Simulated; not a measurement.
**Be2CdS3: from a guess to a relaxed structure**

Aim: relax a trial structure of Be2CdS3 and see where it ends.

Computed with an electronic-structure code (DFT PBE, scalar-relativistic, plane waves, PAW, unless a step's input says otherwise).

**1. The system as given**

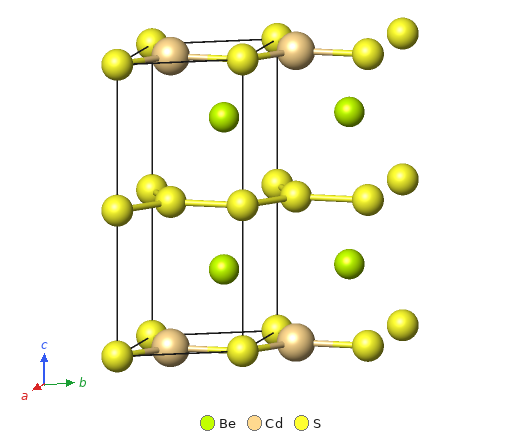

Start, viewed slightly off an axis; beryllium green, cadmium orange, sulfur yellow. 1×2×1 cells are drawn. Atoms on the faces are drawn again on the opposite ones.

Structure file:

```
CELL_PARAMETERS angstrom
3.99827 0.00000 0.00000
-1.99913 3.46260 0.00000
0.00000 0.00000 9.13732
ATOMIC_POSITIONS crystal
Be 0.33333 0.66667 0.23912
Be 0.33333 0.66667 0.76088
Cd 0.66667 0.33333 0.00000
S 0.66667 0.33333 0.50000
S 0.00000 0.00000 0.00000
S 0.00000 0.00000 0.50000
```

Recipe of the guess: species swapped into a database cell of Sr2Si3Ni (P-6m2, No. 187), with Be on the Sr sites, S on the Si sites and Cd on the Ni sites. Its size is a rough estimate.

**2. Probe: one point on a coarse mesh**

The input, input.yaml:

```yaml
crystal:
  lattice:
    - [3.99826712, 0.0, 0.0]
    - [-1.99913356, 3.4626009, 0.0]
    - [0.0, 0.0, 9.13732214]
  atoms:
    - { symbol: Be, position: [0.33333333, 0.66666667, 0.239123] }
    - { symbol: Be, position: [0.33333333, 0.66666667, 0.760877] }
    - { symbol: Cd, position: [0.66666667, 0.33333333, 0.0] }
    - { symbol: S, position: [0.66666667, 0.33333333, 0.5] }
    - { symbol: S, position: [0.0, 0.0, 0.0] }
    - { symbol: S, position: [0.0, 0.0, 0.5] }
basis:
  ecutwfc: 420
kpoints:
  mp_grid: { grid: [6, 6, 2] }
hamiltonian:
  xc: pbe
scf:
  occupations: { method: gaussian, width: 0.1 }
  lower_state_search: "off"
output:
  forces: true
  stress: true
  eigenvalues: true
```

Launch:

```console
dft run input.yaml --threads 1 --pin off --max-ram 2560MiB --backend cpu --events-out ev --progress --plain --runs-dir out
```

The program printed, cut to the lines that bear on the results:

```text
Warning: RAYON_NUM_THREADS=1 ignored (pool sized by the plan → 1); use --threads N
[...]
Pseudopotentials: kind: paw
Pseudopotential: Be, paw, valence charge 2, recommended cutoff 420 eV (normal), Be.paw
Pseudopotential: Cd, paw, valence charge 20, recommended cutoff 420 eV (normal), Cd.paw
Pseudopotential: S, paw, valence charge 6, recommended cutoff 420 eV (normal), S.paw
Functional definition: PBE
[...]
Crystal: 6 atoms, lattice volume = 126.501 Å³
Basis set: ecut = 420 eV, 2527 PW (Γ), exchange–correlation on 54×54×128 points (8 copies of the dense FFT grid, shifted against one another)
Bands: 27, of which v1, the nominal top of the filled ones, is band 21 counted from 1 (20 counted from 0)
Symmetry: 12 space group operations
[...]
SCF converged after 8 iterations
Free energy (F): -11138.643731 eV
[...]
E sigma→0 (E₀):  -11138.628947 eV
Entropy (-TS):   -0.029568 eV (-4.928 meV/atom)
Fermi energy:    6.059204 eV
[...]
--- Forces (eV/Å), atoms counted from 1 ---
  atom   1  Be    -0.00000000     0.00000000     0.39101283
  atom   2  Be    -0.00000000     0.00000000    -0.39101283
  atom   3  Cd    -0.00000000    -0.00000000    -0.00000000
  atom   4  S      0.00000000     0.00000000     0.00000000
  atom   5  S      0.00000000     0.00000000     0.00000000
  atom   6  S      0.00000000    -0.00000000    -0.00000000
[...]
--- Stress (GPa, compression-positive) ---
       10.969572      -0.000000      -0.000000
        0.000000      10.969572       0.000000
       -0.000000       0.000000      -3.486498
  P = ⅓ Tr σ = 6.1509 GPa (61.509 kbar)
--- Band table (eV; the first three rows and the last of 14) ---
[... band rows left out ...]
[...]
```

Run time: 2.6 s. Hardware: 1 thread of Intel Xeon Platinum 8488C (Sapphire Rapids), shared host; peak memory 0.4 GiB.

The probe gives pressure 6.2 GPa, largest force 0.39 eV/Å, gap on this mesh none (metal). A cheap, loose relaxation comes first.

(Continued in part 2 of 3.)
